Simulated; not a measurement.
# H₇N₃OTi: reading failed and doubtful runs

3 inputs were typed for H₇N₃OTi. Each is run as it stands; the log then has to tell whether the result can be used.

Program: an electronic-structure code, Gaussian basis. Level of theory: the settings change from run to run. These are calculated values, not measurements.

**1. The molecule**

An earlier PBE0-D4 in a triple-zeta def2 set relaxation fixed the geometry.

SMILES `[NH2][Ti]([NH2])([NH2])[OH]`, 12 atoms, charge 0, spin multiplicity 1.

Atoms are counted from 1 here; the program's logs count them from 0.

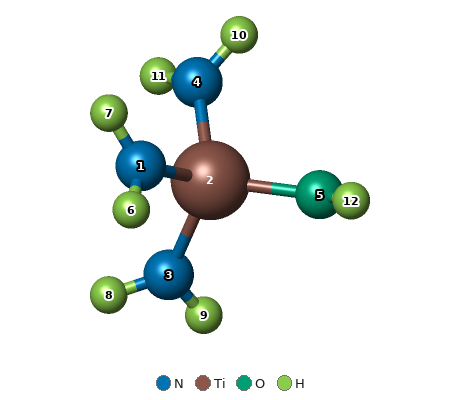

The geometry (nitrogen blue, titanium brown, oxygen teal, hydrogen green); atoms are numbered from 1 in the order of the file.

**2. Attempt 1**

The input, in.yaml:

```yaml
crystal:
  periodic: [false, false, false]
  atoms:
    - {symbol: N, position_ang: [0.150867, 0.232423, 0.168430]}
    - {symbol: Ti, position_ang: [0.150867, 0.182423, 0.118430]}
    - {symbol: N, position_ang: [-0.098105, -1.224110, 1.497787]}
    - {symbol: N, position_ang: [1.350080, -0.453067, -1.327294]}
    - {symbol: O, position_ang: [0.869420, 1.757534, 0.894948]}
    - {symbol: H, position_ang: [-2.504873, 0.719947, -0.209516]}
    - {symbol: H, position_ang: [-1.819456, 0.353961, -1.767835]}
    - {symbol: H, position_ang: [-0.851302, -1.969006, 1.467836]}
    - {symbol: H, position_ang: [0.444049, -1.284506, 2.407464]}
    - {symbol: H, position_ang: [2.029515, 0.185807, -1.834040]}
    - {symbol: H, position_ang: [1.591856, -1.466299, -1.523488]}
    - {symbol: H, position_ang: [0.541236, 2.694466, 1.042438]}
basis:
  gaussian: {orbitals: def2-mTZVP}
total_charge: -1
magnetization: {spin_polarized: true, initial_magnetization: 1}
hamiltonian: {xc: {name: r2SCAN0}}
```

The run is started by

```bash
$ dft run in.yaml --threads 4 --pin off --events-out ev --progress --plain --max-ram 11315MiB
```

The log of the run:

```text
Functional definition: r2SCAN0
  name "r2SCAN0"
  cite "Bursch, Neugebauer, Ehlert & Grimme, J. Chem. Phys. 156, 134105 (2022) doi:10.1063/5.0086040"
  cite "Furness, Kaplan, Ning, Perdew & Sun, J. Phys. Chem. Lett. 11, 8208 (2020) doi:10.1021/acs.jpclett.0c02405"
  cite "Furness, Kaplan, Ning, Perdew & Sun, J. Phys. Chem. Lett. 11, 9248 (2020) doi:10.1021/acs.jpclett.0c03077"
  parent r2scan
  parameter a = 0.25
  parameter k0 = 0.174
  parameter k1 = 0.065
  parameter a1 = 4.9479
  exchange = (1 - a)*r2scan_x(k0 = k0, k1 = k1, a1 = a1) + a*exact_x
  correlation = r2scan_c
1289 factors; their error is unknown
mean field evaluation 1: about -10209.3108 eV, gradient 3.3e2 eV
mean field evaluation 2: about -8160.9702 eV, gradient 7.6e2 eV
mean field evaluation 4: about -10288.5467 eV, gradient 1.7e2 eV
mean field evaluation 8: about -10430.9661 eV, gradient 1.3e1 eV
mean field evaluation 16: about -10431.7944 eV, gradient 3.0e-1 eV
mean field evaluation 32: about -10026.6194 eV, gradient 3.6e2 eV
mean field evaluation 64: about -9939.4397 eV, gradient 3.5e2 eV
mean field evaluation 96: about -10005.6710 eV, gradient 3.5e2 eV
mean field evaluation 128: about -10432.0774 eV, gradient 1.2e0 eV
mean field evaluation 160: about -10431.8646 eV, gradient 1.2e0 eV
mean field evaluation 192: about -10431.6258 eV, gradient 6.3e-1 eV
Error: SIGTERM received: run cancelled behind 199 evaluations of the mean field
```

Wall time 91 s (4 threads of Intel Xeon Platinum 8259CL at 2.50GHz, shared host).

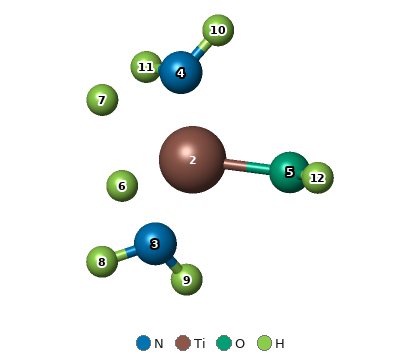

The geometry of this input.

What is wrong: Time ran out. One atom was put on top of another. The shortest distance is 0.07 Å (N1–Ti2), against 0.96 Å in the relaxed molecule. Besides, all distances are scaled by about 1.05, so the whole geometry has to be restored. It also asks for charge -1 and multiplicity 2, another species or state than the molecule above. Its coordinates are also moved off the relaxed structure (shortest distance 0.07 Å, against 0.96 Å), and have to be restored too. Fix: restore the atom's position, and set charge and spin to those of the species named.

**3. Attempt 2**

The input, in.yaml:

```yaml
crystal:
  periodic: [false, false, false]
  atoms:
    - {symbol: N, position_ang: [-1.488120, 0.491841, -0.646825]}
    - {symbol: Ti, position_ang: [0.180931, 0.148094, 0.117873]}
    - {symbol: N, position_ang: [-0.088608, -1.197542, 1.469795]}
    - {symbol: N, position_ang: [1.318822, -0.430237, -1.254115]}
    - {symbol: O, position_ang: [0.835998, 1.658965, 0.860871]}
    - {symbol: H, position_ang: [-2.369475, 0.690688, -0.267068]}
    - {symbol: H, position_ang: [-1.689435, 0.363251, -1.681564]}
    - {symbol: H, position_ang: [-0.824428, -1.863954, 1.385576]}
    - {symbol: H, position_ang: [0.436628, -1.215410, 2.259986]}
    - {symbol: H, position_ang: [1.938481, 0.169732, -1.742561]}
    - {symbol: Xx, position_ang: [1.483572, -1.346516, -1.468938]}
    - {symbol: H, position_ang: [0.488931, 2.569228, 1.008367]}
basis:
  gaussian: {orbitals: cc-pVTZ, nuclear_model: gaussian}
hamiltonian: {xc: {name: RPBE}, dispersion: d3bjatm}
output: {forces: true}
```

Same command.

The log of the run:

```text
Error: YAML parse error: error: line 14 column 16: `Xx` is not an element symbol (H … Og, case-exact)
  --> <input>:14:16
   |
12 |     - {symbol: H, position_ang: [0.436628, -1.215410, 2.259986]}
13 |     - {symbol: H, position_ang: [1.938481, 0.169732, -1.742561]}
14 |     - {symbol: Xx, position_ang: [1.483572, -1.346516, -1.468938]}
   |                ^ `Xx` is not an element symbol (H … Og, case-exact)
15 |     - {symbol: H, position_ang: [0.488931, 2.569228, 1.008367]}
16 | basis:
   |
```

Wall time 0.05 s (4 threads of Intel Xeon Platinum 8259CL at 2.50GHz, shared host).

**Diagnosis.** The program refused the input. An element symbol is wrong. Its coordinates are also moved off the relaxed structure (shortest distance 0.95 Å, against 0.96 Å), and have to be restored too. To mend it, correct the symbol.

**4. Attempt 3**

The input, in.yaml:

```yaml
crystal:
  periodic: [false, false, false]
  atoms:
    - {symbol: N, position_ang: [-1.081765, 0.254283, -0.417792]}
    - {symbol: Ti, position_ang: [0.100578, 0.104242, 0.067675]}
    - {symbol: N, position_ang: [-0.065403, -0.816074, 0.855878]}
    - {symbol: N, position_ang: [0.900054, -0.258895, -0.758454]}
    - {symbol: O, position_ang: [0.496812, 1.171689, 0.511399]}
    - {symbol: H, position_ang: [-1.431356, 0.411398, -0.139677]}
    - {symbol: H, position_ang: [-1.212971, 0.235974, -1.010191]}
    - {symbol: H, position_ang: [-0.567535, -1.312671, 0.838764]}
    - {symbol: H, position_ang: [0.253742, -0.734003, 1.375694]}
    - {symbol: H, position_ang: [1.353010, 0.106176, -1.048023]}
    - {symbol: H, position_ang: [1.061237, -0.977533, -1.015659]}
    - {symbol: H, position_ang: [0.360824, 1.796310, 0.595679]}
basis:
  gaussian: {orbitals: def2-mTZVP}
hamiltonian: {xc: {name: r2SCANh}}
output: {forces: true}
```

Launched as before.

The log of the run:

```text
Functional definition: r2SCANh
  name "r2SCANh"
  cite "Bursch, Neugebauer, Ehlert & Grimme, J. Chem. Phys. 156, 134105 (2022) doi:10.1063/5.0086040"
  cite "Furness, Kaplan, Ning, Perdew & Sun, J. Phys. Chem. Lett. 11, 8208 (2020) doi:10.1021/acs.jpclett.0c02405"
  cite "Furness, Kaplan, Ning, Perdew & Sun, J. Phys. Chem. Lett. 11, 9248 (2020) doi:10.1021/acs.jpclett.0c03077"
  parent r2scan
  parameter a = 0.1
  parameter k0 = 0.174
  parameter k1 = 0.065
  parameter a1 = 4.9479
  exchange = (1 - a)*r2scan_x(k0 = k0, k1 = k1, a1 = a1) + a*exact_x
  correlation = r2scan_c
1267 factors; integrals over basis functions are off by at most 4.0e-4 eV
mean field evaluation 1: about -29567.7560 eV, gradient 1.8e2 eV
mean field evaluation 2: about -29201.3417 eV, gradient 4.3e2 eV
mean field evaluation 4: about -29619.2895 eV, gradient 2.5e1 eV
mean field evaluation 8: about -29620.5294 eV, gradient 9.8e-1 eV
mean field evaluation 16: about -29620.6050 eV, gradient 4.5e-4 eV
mean field -29620.60497377 eV, -1088.5371552190 hartree, gradient 1.9e-5 eV, S^2 0.000000; 0 other end points of the search recorded, 0 dependent functions left out
the calculation of the forces begins
reference -29620.60498478 eV, -1088.5371556235 hartree; 29, 29 occupied and 106, 106 virtual orbitals, 1267 factors
Total energy: -29620.60498478 eV, -1088.5371556235 hartree
Atom 0 at    -1.081765     0.254283    -0.417792 Å, force   114.621786   -55.958836   -63.757226 eV/Å
Atom 1 at     0.100578     0.104242     0.067675 Å, force   -11.131187     3.528511    -1.079805 eV/Å
Atom 2 at    -0.065403    -0.816074     0.855878 Å, force   -19.031735   -32.689516   -17.062507 eV/Å
Atom 3 at     0.900054    -0.258895    -0.758454 Å, force     1.141399   -34.429720   -17.552998 eV/Å
Atom 4 at     0.496812     1.171689     0.511399 Å, force    34.537489     7.143080    19.961141 eV/Å
Atom 5 at    -1.431356     0.411398    -0.139677 Å, force  -148.265370    66.077872   117.542985 eV/Å
Atom 6 at    -1.212971     0.235974    -1.010191 Å, force   -17.534087    -2.747807   -76.931702 eV/Å
Atom 7 at    -0.567535    -1.312671     0.838764 Å, force   -27.455843   -28.097078    -0.265653 eV/Å
Atom 8 at     0.253742    -0.734003     1.375694 Å, force    38.390393     8.491509    64.771348 eV/Å
Atom 9 at     1.353010     0.106176    -1.048023 Å, force    41.442931    34.506823   -26.590646 eV/Å
Atom 10 at     1.061237    -0.977533    -1.015659 Å, force     4.523996   -21.779234    -6.814636 eV/Å
Atom 11 at     0.360824     1.796310     0.595679 Å, force   -11.239772    55.954396     7.779698 eV/Å
Dipole moment:    -0.022869     0.066422    -0.012032 e Å
```

Run time: 4.4 s. Hardware: 4 threads of Intel Xeon Platinum 8259CL at 2.50GHz, shared host.

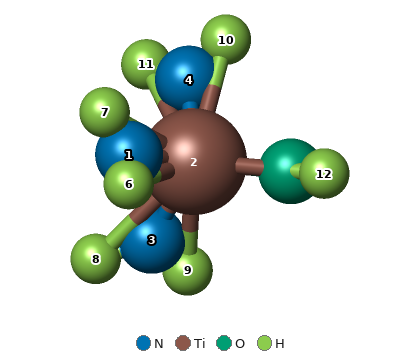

The geometry of this input.

What is wrong: The run converged, but a converged run isn't a right one. The geometry is squeezed well below its size. The shortest distance is 0.47 Å (N1–H6), against 0.96 Å in the relaxed molecule. Its energy is no property of the relaxed molecule. Cure: use the relaxed coordinates.

**5. How the tries ended**

```
attempt               level      ended                                         cause    time
      1  r2SCAN0/def2-mTZVP    timeout            one atom was put on top of another    91 s
      2        RPBE/cc-pVTZ    refused                    an element symbol is wrong  0.05 s
      3  r2SCANh/def2-mTZVP  converged  the geometry is squeezed well below its size   4.4 s
```

1 timeout, 1 refused, 1 converged. A refusal costs next to no computing time. The dangerous case is the input that converges on a wrong geometry, charge, spin, basis or grid: often only a look at the input shows it.
